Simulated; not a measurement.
## Charge state −2 of C_i (4-fold void) in SiC (P6_3mc)

Aim: the structure, spin and electronic states of C_i (4-fold void) in SiC (P6_3mc) with charge −2. The model is a cell of 108 host atoms with 1 C put in.

Calculated with an electronic-structure code; plane-wave PAW DFT, r2SCAN; relaxation and single points of a defect supercell at fixed charge in a uniform background.

## (1) The structure

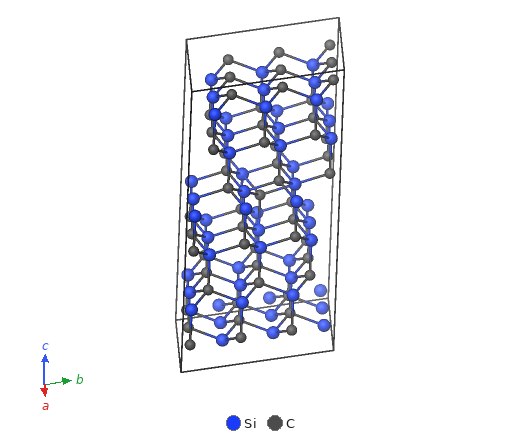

The cell as given, slightly off an axis (silicon blue, carbon dark grey). Bonds to atoms that aren't drawn are left out.

The cell holds 109 atoms: 54 Si and 55 C. Its edges and angles: a = 9.236 Å, b = 9.236 Å, c = 15.108 Å, α = 90.0°, β = 90.0°, γ = 120.0°. It derives from SiC (space group P6_3mc). Nearest the centre at fractional (0.667, 0.667, 0.125): C109 at 0.00 Å, Si100 at 1.89 Å, Si88 at 1.89 Å, Si52 at 1.89 Å, Si102 at 1.89 Å, C108 at 2.18 Å, C96 at 2.18 Å, C60 at 2.18 Å. The cell carries charge −2.

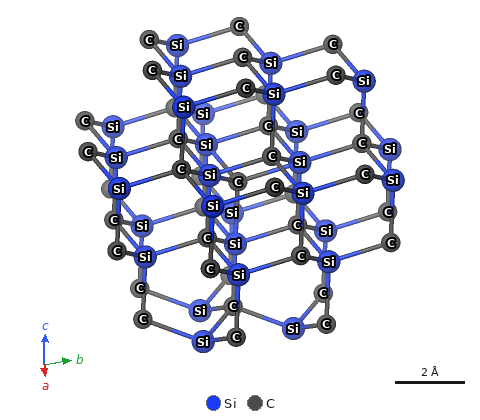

The atoms within 5 Å of the centre.

The host's dielectric constants go in as inputs: (7.09, 7.09, 7.35) for the electrons alone, (10.43, 10.43, 10.95) with the ions, computed on the host (DFPT, PBEsol, on the r2SCAN cell), and a cell off the functional's own equilibrium shifts the ionic part.

The cell's shortest repeat is 9.2 Å.

The run is spin-polarised, with the moment locked to 2 μB.

## (2) Relaxation, r2SCAN

Random displacements of about 0.05 Å break the site symmetry at the start, so that the relaxation can reach a distorted minimum if there is one. Forces are taken at one point at (¼, ¼, ¼). The cell holds 2 electrons more than the neutral one, with a uniform background that keeps it neutral on the whole. The moment is locked at 2 μB to get this spin state; other moments, where tried, are runs of their own.

Input file qm2_M2.relax/input.yaml:

```yaml
crystal:
  lattice:
    - [9.23599493, 0.0, 0.0]
    - [-4.61799746, 7.99860624, 0.0]
    - [0.0, 0.0, 15.1078644]
  atoms:
    - { symbol: Si, position: [0.11111111, 0.22222222, 0.8329854] }
    - { symbol: Si, position: [0.22222222, 0.11111111, 0.3329854] }
[... 1 atom line left out ...]
    - { symbol: Si, position: [0.11111111, 0.22222222, 0.16650102] }
[... 1 atom line left out ...]
    - { symbol: Si, position: [0.0, 0.0, 0.99972248] }
[... 3 atom lines left out ...]
    - { symbol: C, position: [0.22222222, 0.11111111, 0.20799668] }
[... 1 atom line left out ...]
    - { symbol: C, position: [0.11111111, 0.22222222, 0.04152848] }
[... 1 atom line left out ...]
    - { symbol: Si, position: [0.22222222, 0.44444444, 0.3329854] }
[... 1 atom line left out ...]
    - { symbol: Si, position: [0.11111111, 0.55555556, 0.16650102] }
[... 5 atom lines left out ...]
    - { symbol: C, position: [0.22222222, 0.44444444, 0.20799668] }
[... 1 atom line left out ...]
    - { symbol: C, position: [0.11111111, 0.55555556, 0.04152848] }
[... 3 atom lines left out ...]
    - { symbol: Si, position: [0.11111111, 0.88888889, 0.16650102] }
[... 1 atom line left out ...]
    - { symbol: Si, position: [0.0, 0.66666667, 0.99972248] }
[... 3 atom lines left out ...]
    - { symbol: C, position: [0.22222222, 0.77777778, 0.20799668] }
[... 1 atom line left out ...]
    - { symbol: C, position: [0.11111111, 0.88888889, 0.04152848] }
[... 3 atom lines left out ...]
    - { symbol: Si, position: [0.44444444, 0.22222222, 0.16650102] }
[... 7 atom lines left out ...]
    - { symbol: C, position: [0.44444444, 0.22222222, 0.04152848] }
    - { symbol: Si, position: [0.44444444, 0.55555556, 0.8329854] }
    - { symbol: Si, position: [0.55555556, 0.44444444, 0.3329854] }
[... 1 atom line left out ...]
    - { symbol: Si, position: [0.44444444, 0.55555556, 0.16650102] }
[... 1 atom line left out ...]
    - { symbol: Si, position: [0.33333333, 0.33333333, 0.99972248] }
[... 3 atom lines left out ...]
    - { symbol: C, position: [0.55555556, 0.44444444, 0.20799668] }
[... 1 atom line left out ...]
    - { symbol: C, position: [0.44444444, 0.55555556, 0.04152848] }
[... 1 atom line left out ...]
    - { symbol: Si, position: [0.55555556, 0.77777778, 0.3329854] }
[... 1 atom line left out ...]
    - { symbol: Si, position: [0.44444444, 0.88888889, 0.16650102] }
[... 1 atom line left out ...]
    - { symbol: Si, position: [0.33333333, 0.66666667, 0.99972248] }
[... 3 atom lines left out ...]
    - { symbol: C, position: [0.55555556, 0.77777778, 0.20799668] }
[... 1 atom line left out ...]
    - { symbol: C, position: [0.44444444, 0.88888889, 0.04152848] }
[... 1 atom line left out ...]
    - { symbol: Si, position: [0.88888889, 0.11111111, 0.3329854] }
[... 1 atom line left out ...]
    - { symbol: Si, position: [0.77777778, 0.22222222, 0.16650102] }
[... 1 atom line left out ...]
    - { symbol: Si, position: [0.66666667, 0.0, 0.99972248] }
[... 3 atom lines left out ...]
    - { symbol: C, position: [0.88888889, 0.11111111, 0.20799668] }
[... 1 atom line left out ...]
    - { symbol: C, position: [0.77777778, 0.22222222, 0.04152848] }
    - { symbol: Si, position: [0.77777778, 0.55555556, 0.8329854] }
    - { symbol: Si, position: [0.88888889, 0.44444444, 0.3329854] }
[... 1 atom line left out ...]
    - { symbol: Si, position: [0.77777778, 0.55555556, 0.16650102] }
[... 1 atom line left out ...]
    - { symbol: Si, position: [0.66666667, 0.33333333, 0.99972248] }
[... 3 atom lines left out ...]
    - { symbol: C, position: [0.88888889, 0.44444444, 0.20799668] }
[... 1 atom line left out ...]
    - { symbol: C, position: [0.77777778, 0.55555556, 0.04152848] }
    - { symbol: Si, position: [0.77777778, 0.88888889, 0.8329854] }
    - { symbol: Si, position: [0.88888889, 0.77777778, 0.3329854] }
[... 1 atom line left out ...]
    - { symbol: Si, position: [0.77777778, 0.88888889, 0.16650102] }
[... 1 atom line left out ...]
    - { symbol: Si, position: [0.66666667, 0.66666667, 0.99972248] }
    - { symbol: C, position: [0.66666667, 0.66666667, 0.87436694] }
    - { symbol: C, position: [0.66666667, 0.66666667, 0.37436694] }
[... 1 atom line left out ...]
    - { symbol: C, position: [0.88888889, 0.77777778, 0.20799668] }
[... 1 atom line left out ...]
    - { symbol: C, position: [0.77777778, 0.88888889, 0.04152848] }
    - { symbol: C, position: [0.666667, 0.666667, 0.124613] }
  host:
    repeats: [3, 3, 1]
    atoms:
      - { symbol: Si, position: [0.33333333, 0.66666667, 0.8329854] }
      - { symbol: Si, position: [0.66666667, 0.33333333, 0.3329854] }
      # ... 10 more atoms of the perfect host
total_charge: -2
basis:
  ecutwfc: 500
  xc_grid: 2
hamiltonian:
  xc: r2scan
  pseudopotentials: { kind: paw, paw: { folder: soft_1 } }
kpoints:
  mp_grid: { grid: [1, 1, 1], shift: [0.25, 0.25, 0.25] }
magnetization:
  spin_polarized: true
  initial_magnetization: 2
  spin_locking: { lock_magnetization: hard }
scf:
  occupations: { method: fixed }
  max_iter: 100
output:
  forces: true
  charged_corrections:
    epsilon: [7.09, 7.09, 7.35]
    static_epsilon: [10.43, 10.43, 10.95]
    defect_position: [0.666667, 0.666667, 0.124613]
relax:
  f_tol: 0.02
  max_steps: 80
  random_displacement: { amplitude: 0.05, seed: 22 }
checkpoint:
  write: "../qm2_M2.relax.run"
  compress: false
  write_wavefunctions: true
  write_every: 100000
```

Run with:

```
$ dft run input.yaml --threads 4 --pin off --max-ram 15073MiB --backend cpu --events-out ev --progress --plain --runs-dir out
```

Numbers of over 12 decimals in the logs are rounded to 6 here.

Output:

```text
[... repeated set-up lines and file paths are left out, and long positions are rounded to six places ...]
Warning: This run holds its total moment fixed (magnetization.spin_locking.lock_magnetization: hard) and mixes its density by anderson or broyden (scf.mixing.algorithm, typed or taken by auto). [...]
Engine: dft, aarch64-unknown-linux-gnu
Pseudopotentials: kind: paw
Pseudopotential: Si, paw, valence charge 4, recommended cutoff 500 eV (meta_gga), soft_1/Si.paw
Pseudopotential: C, paw, valence charge 4, recommended cutoff 500 eV (meta_gga), soft_1/C.paw
Functional definition: r2SCAN
  parameter k0 = 0.174
  parameter k1 = 0.065
  parameter a1 = 4.9479
  exchange = r2scan_x(k0 = k0, k1 = k1, a1 = a1)
  correlation = r2scan_c
Crystal: 109 atoms, lattice volume = 1116.095 Å³
Basis set: ecut = 500 eV, 28399 PW (Γ), exchange–correlation on 144×144×240 points (8 copies of the dense FFT grid, shifted against one another)
Bands: 329, of which v1, the nominal top of the filled ones, is band 219 counted from 1 (218 counted from 0)
Symmetry: 1 space group operations
k-points: 1
Non-local potential: Si, projectors of the file, l = 0: 2, l = 1: 2, l = 2: 1
Non-local potential: C, projectors of the file, l = 0: 2, l = 1: 2, l = 2: 1
PAW form: soft (Blöchl's): semilocal exchange-correlation on the pseudo side does not see the compensation charge
PAW frozen core: Si, regenerated for the run's functional (the file was generated under x = pbe(κ = 0.804, μ = 0.219515), c = pbe(β = 0.066725))
PAW frozen core: C, regenerated for the run's functional (the file was generated under x = pbe(κ = 0.804, μ = 0.219515), c = pbe(β = 0.066725))
PAW one-centre angular grid: Si, 302 points (default); XC on 160 Gauss nodes
PAW one-centre angular grid: C, 302 points (default); XC on 219 of its mesh's 2255 points in the sphere
Initial density: superposition of atomic densities (chi_scale 0.1, normalization cell)
Starting moments: Σ|m| = 2 μB on 109 of 109 sites
Initial wavefunctions: pseudopotential atomic-orbital guess
Functional: x = r2scan, c = r2scan; τ floored in thin density (d = 2e-4 eV/Å³)
SCF iter   1: F=—  HF=-48420.384056 eV  |F-HF|=—  |Δ(HF+E_count)|=         —  Δρ=7.27e-2 (↑7.27e-2 ↓7.10e-2)  dr2=2.92e2  dr2_τ=7.67e0  dr2_m=4.88e-1  M=2.000 μB ∫|m|=2.022 μB  β_m=1.20  ethr=3.10e-3  ⟨swp⟩=5.0  Hψ=2254  notcnv=0  defer=212
preconditioner: auto → Resta (q_TF=auto, 2.334 Å⁻¹)  ε∞=3.9  [insulator: Δε(μ)=0.315 eV  Ē_g=13.728 eV  n_scr=244 (ndim 8)  ℏωp=23.3 eV  f_vac=0.000  ε∞_Penn≈3.9]
spin=Collinear: Resta preconditioning applied to the charge; magnetization (m = ρ↑ − ρ↓) channel mixes plain (no charge-response kernel on spin).
SCF iter   2: F=—  HF=-48364.681558 eV  |F-HF|=—  |Δ(HF+E_count)|=    5.57e1  Δρ=4.15e-2 (↑4.15e-2 ↓4.15e-2)  dr2=9.28e1  dr2_τ=3.93e-1  dr2_m=9.02e-3  M=2.000 μB ∫|m|=2.193 μB  β_m=1.20  ethr=3.10e-3  ⟨swp⟩=3.5  Hψ=1136  notcnv=0  defer=215  κ⁻¹=1.0e0(r=1)
SCF iter   3: F=—  HF=-48348.687797 eV  |F-HF|=—  |Δ(HF+E_count)|=    1.60e1  Δρ=1.85e-2 (↑1.85e-2 ↓1.69e-2)  dr2=2.41e1  dr2_τ=7.76e-2  dr2_m=1.58e-1  M=2.000 μB ∫|m|=2.425 μB  β_m=1.20  ethr=3.10e-3  ⟨swp⟩=3.0  Hψ=1124  notcnv=0  defer=215  κ⁻¹=8.6e-2(r=2)
SCF iter   4: F=—  HF=-48348.498221 eV  |F-HF|=—  |Δ(HF+E_count)|=   1.90e-1  Δρ=1.39e-2 (↑1.39e-2 ↓1.37e-2)  dr2=6.33e0  dr2_τ=5.11e-2  dr2_m=1.55e-2  M=2.000 μB ∫|m|=2.321 μB  β_m=1.20  ethr=3.10e-3  ⟨swp⟩=3.0  Hψ=678  notcnv=0  defer=216  κ⁻¹=3.9e-2(r=3)
SCF iter   5: F=—  HF=-48349.037877 eV  |F-HF|=—  |Δ(HF+E_count)|=   5.40e-1  Δρ=8.87e-3 (↑8.87e-3 ↓8.78e-3)  dr2=2.31e0  dr2_τ=1.20e-2  dr2_m=3.59e-3  M=2.000 μB ∫|m|=2.346 μB  β_m=1.20  ethr=1.45e-3  ⟨swp⟩=3.0  Hψ=1014  notcnv=0  defer=215  κ⁻¹=2.4e-3(r=4)
SCF iter   6: F=—  HF=-48349.340031 eV  |F-HF|=—  |Δ(HF+E_count)|=   3.02e-1  Δρ=1.83e-3 (↑1.83e-3 ↓1.51e-3)  dr2=1.30e-1  dr2_τ=8.90e-4  dr2_m=4.57e-3  M=2.000 μB ∫|m|=2.470 μB  β_m=1.20  ethr=5.28e-4  ⟨swp⟩=2.5  Hψ=676  notcnv=0  defer=216  κ⁻¹=2.9e-4(r=5)
SCF iter   7: F=—  HF=-48349.364449 eV  |F-HF|=—  |Δ(HF+E_count)|=   2.44e-2  Δρ=1.32e-3 (↑8.32e-4 ↓1.32e-3)  dr2=2.98e-2  dr2_τ=4.82e-4  dr2_m=3.46e-3  M=2.000 μB ∫|m|=2.672 μB  β_m=1.20  ethr=2.96e-5  ⟨swp⟩=2.5  Hψ=894  notcnv=0  defer=216  κ⁻¹=3.7e-5(r=6)
SCF iter   8: F=—  HF=-48349.379242 eV  |F-HF|=—  |Δ(HF+E_count)|=   1.48e-2  Δρ=1.37e-3 (↑6.29e-4 ↓1.37e-3)  dr2=6.62e-2  dr2_τ=3.83e-4  dr2_m=2.23e-3  M=2.000 μB ∫|m|=2.931 μB  β_m=1.20  ethr=6.81e-6  ⟨swp⟩=3.5  Hψ=902  notcnv=0  defer=216  κ⁻¹=1.1e-5(r=7)
SCF iter   9: F=—  HF=-48349.384501 eV  |F-HF|=—  |Δ(HF+E_count)|=   5.26e-3  Δρ=1.01e-3 (↑5.95e-4 ↓1.01e-3)  dr2=3.59e-2  dr2_τ=1.36e-4  dr2_m=6.36e-4  M=2.000 μB ∫|m|=3.067 μB  β_m=1.20  ethr=6.81e-6  ⟨swp⟩=3.5  Hψ=1013  notcnv=0  defer=216  κ⁻¹=4.3e-6(r=8)
SCF iter  10: F=—  HF=-48349.387341 eV  |F-HF|=—  |Δ(HF+E_count)|=   2.84e-3  Δρ=4.98e-4 (↑3.71e-4 ↓4.98e-4)  dr2=5.58e-3  dr2_τ=1.81e-5  dr2_m=1.77e-4  M=2.000 μB ∫|m|=3.053 μB  β_m=1.20  ethr=6.81e-6  ⟨swp⟩=3.0  Hψ=1011  notcnv=0  defer=216  κ⁻¹=4.1e-6(r=8)
[...]
relax step  19: F+E_penalty+E_count = -48355.04535241 eV  Δ(F+E_penalty+E_count) = -1.701e-4 eV  max|allowed force component| = 4.717e-3 eV/Å  Δτ_max = 0.0093 Å  (8 SCF iters, accepted)
NSCF: frozen V_eff on 1 k-points
the band table was solved once a step of the walk had ended and its energy, with any forces and stress, was formed, with the checks that follow a solve (3480 applications of the Hamiltonian). They found nothing against the state; [...]
iter 1 solved again at ethr=5.53e-12 eV; its pass at ethr=3.10e-3 eV (dr2=2.42e-8 eV) is discarded
SCF iter   1: F=—  HF=-48355.045352 eV  |F-HF|=—  |Δ(HF+E_count)|=         —  Δρ=8.67e-7 (↑8.67e-7 ↓8.62e-7)  dr2=2.43e-8  dr2_τ=1.48e-10  dr2_m=1.95e-10  M=2.000 μB ∫|m|=2.203 μB  β_m=1.20  ethr=5.53e-12  ⟨swp⟩=1.0  Hψ=1830  notcnv=0
SCF iter   2: F=-48355.045352 eV  HF=-48355.045352 eV  |F-HF|=5.89e-9  |Δ(HF+E_count)|=   5.09e-9  Δρ=6.31e-7 (↑6.31e-7 ↓6.28e-7)  dr2=1.24e-8  dr2_τ=6.68e-11  dr2_m=1.30e-11  M=2.000 μB ∫|m|=2.203 μB  ethr=5.53e-12  ⟨swp⟩=3.0  Hψ=1112  notcnv=0
SCF 20 converged in 2 iterations: F = -48355.045352 eV  dr2 = 1.24e-8
NSCF: frozen V_eff on 1 k-points
the band table was solved once a step of the walk had ended and its energy, with any forces and stress, was formed, with the checks that follow a solve (2118 applications of the Hamiltonian). They found nothing against the state; [...]
SCF converged after 2 iterations
Stability not checked: this state was not tested for a lower state beside it, because the mixer in use, unlike msr1, does not test its closes by its own steps (another_mixer; see scf.mixing.algorithm and scf.lower_state_search)
Magnetization: 2.0000 μB (220.0000 up, 218.0000 down)
Absolute magnetization: 2.2066 μB (∫|ρ↑−ρ↓|, with the PAW one-centre terms)
Spin contamination: 0.0131 ħ² per cell (⟨S²⟩ above its minimum at these occupations)
Per-site moments (μB) at R_I (Å): [(1.1668346352879056e-5, 0.771194), (6.648370781027536e-5, 0.777689), (0.000253856, 0.774877), [... 106 left out ...]
Free energy (F): -48355.045352 eV
Harris-Foulkes:  -48355.045352 eV  (|F-HF|=5.89e-9)
Internal energy: -48355.045352 eV  (E = F + TS)
E sigma→0 (E₀):  -48355.045352 eV
Fermi energy:    11.450587 (↑ 11.450587, ↓ 11.146726) eV
--- Per-component energies (eV) ---
  E_band       = 1427.500949
  E_kinetic    = 7357.592474
  E_local      = -5252.649569  (includes V_loc(G=0)·N_el)
  E_nonlocal   = 2414.721373
  E_hartree    = 1794.646519
  E_xc         = -5553.491641
  E_vxc        = -6467.850847  (∫ρ·V_xc dr)
  E_paw        = -33578.791650  (= ΣΔE_a)
  E_vpaw       = -515.515276  (= ΣTr[D̂ρ^β])
  E_aug_tail   = 0.000799  (compensation charges beyond the density's cutoff)
  E_vtau       = 301.908894  (kinetic-family band-sum trace: ∫τ·v_τ [+ j·A + Jᵃ·Aᵃ] dr)
  E_ewald      = -15531.583705
  E_core_change = -5.489951  (= ΣΔE_core)
  E_smearing   = -0.000000  (= −TS)
  E_closure    = 0.000000  (closes the sum)
  E_deformation_potential = -36.381886  (in the stress; not in F)
  Σ components = -48355.045352   (vs F -48355.045352, Δ=0.00e0)
--- Forces (eV/Å), atoms counted from 1 ---
  atom   1  Si     0.00085563    -0.00001958    -0.00082303
  atom   2  Si    -0.00077659    -0.00078959    -0.00083496
  [... 49 atoms left out ...]
  atom  52  Si     0.00321289    -0.00128655     0.00380060
  [... 7 atoms left out ...]
  atom  60  C      0.00112363     0.00322076     0.00016188
  [... 9 atoms left out ...]
  atom  70  C     -0.00014205    -0.00152185    -0.00319841
  [... 17 atoms left out ...]
  atom  88  Si    -0.00096332    -0.00355467    -0.00120410
  [... 7 atoms left out ...]
  atom  96  C     -0.00362831     0.00231363     0.00232277
  [... 3 atoms left out ...]
  atom 100  Si    -0.00350509     0.00390434    -0.00502095
  [... 1 atom left out ...]
  atom 102  Si     0.00171618     0.00200720     0.00048022
  [... 3 atoms left out ...]
  atom 106  C      0.00336414     0.00055820     0.00067176
  [... 1 atom left out ...]
  atom 108  C     -0.00150785     0.00084013    -0.00178476
  atom 109  C     -0.00146658     0.00216160     0.00371211
  max |Σ_I F_I| component: 3.14e-2 eV/Å
--- Charged-cell corrections in eV (Makov–Payne, q = -2.000 e, ε = [10.430, 10.430, 10.950]) ---
  F (periodic)     = -48355.045352  (uncorrected; the corrections below are reported, never added to it)
  E_corr1          = +0.666091  (monopole, q²α_M/2ε̄L, of the cell on which ε is isotropic)
  F Makov-Payne    = -48354.379262  (F + E_corr1; no measured alignment; for a localised charge, not one spread in a band: unchecked)
  no potential alignment in this run, which stands beside a crystal: run the host's input off dft write-host-input, and read the two finished runs by dft place-levels (neither reads a slab, a wire or a sheet, whose cell leaves a vacuum)
--- Band table (eV) ---
  k-point 0 ↑: bands = ["-6.5252", "-6.2889", "-6.0303", "-6.0122", [... 321 left out ...] "18.2086", "18.2319", "18.2733", "18.2995"]
  k-point 0 ↓: bands = ["-6.4922", "-6.1571", "-6.0081", "-5.9967", [... 321 left out ...] "18.2233", "18.2509", "18.2913", "18.3173"]
--- Relaxed structure (19 steps of the walk, 15 accepted, 0 SCFs on fresh bases) ---
  F+E_penalty+E_count = -48355.04535241 eV   max|allowed force component| = 4.717e-3 eV/Å
  atoms:
    - { symbol: Si, position: [0.110490, 0.220385, 0.831892] }
    - { symbol: Si, position: [0.223379, 0.113088, 0.332113] }
    [... 49 atoms left out ...]
    - { symbol: Si, position: [0.444758, 0.554038, 0.160974] }
    [... 7 atoms left out ...]
    - { symbol: C, position: [0.420704, 0.542490, 0.031479] }
    [... 9 atoms left out ...]
    - { symbol: C, position: [0.551587, 0.784894, 0.213197] }
    [... 17 atoms left out ...]
    - { symbol: Si, position: [0.779152, 0.567141, 0.166953] }
    [... 7 atoms left out ...]
    - { symbol: C, position: [0.781105, 0.550765, 0.037374] }
    [... 3 atoms left out ...]
    - { symbol: Si, position: [0.785171, 0.885536, 0.167758] }
    [... 1 atom left out ...]
    - { symbol: Si, position: [0.658213, 0.662346, 1.004888] }
    [... 3 atoms left out ...]
    - { symbol: C, position: [0.913699, 0.790419, 0.217078] }
    [... 1 atom left out ...]
    - { symbol: C, position: [0.783360, 0.900486, 0.035816] }
    - { symbol: C, position: [0.660914, 0.673192, 0.128859] }
```

Run time: 17 min. Hardware: 4 threads of Arm Neoverse V2, shared host; peak memory 5.3 GiB.

(Part 1 of 2 ends here.)

[Logs are printed without paths, hosts, clocks, repeated set-up lines and the standing remarks that a program may print on its own settings, such as how far it seeks lower states.]

[Hosts, paths, dates, database ids (printed as entryN), source tags and the programs' standing remarks are cut or masked in the printed files.]

[A defect's name tells the site on which it was built; relaxed atoms can leave that site.]

[For some hosts the program warned that the k-mesh of the response run may be too coarse for force constants and the static dielectric constant; such warnings are not shown here.]
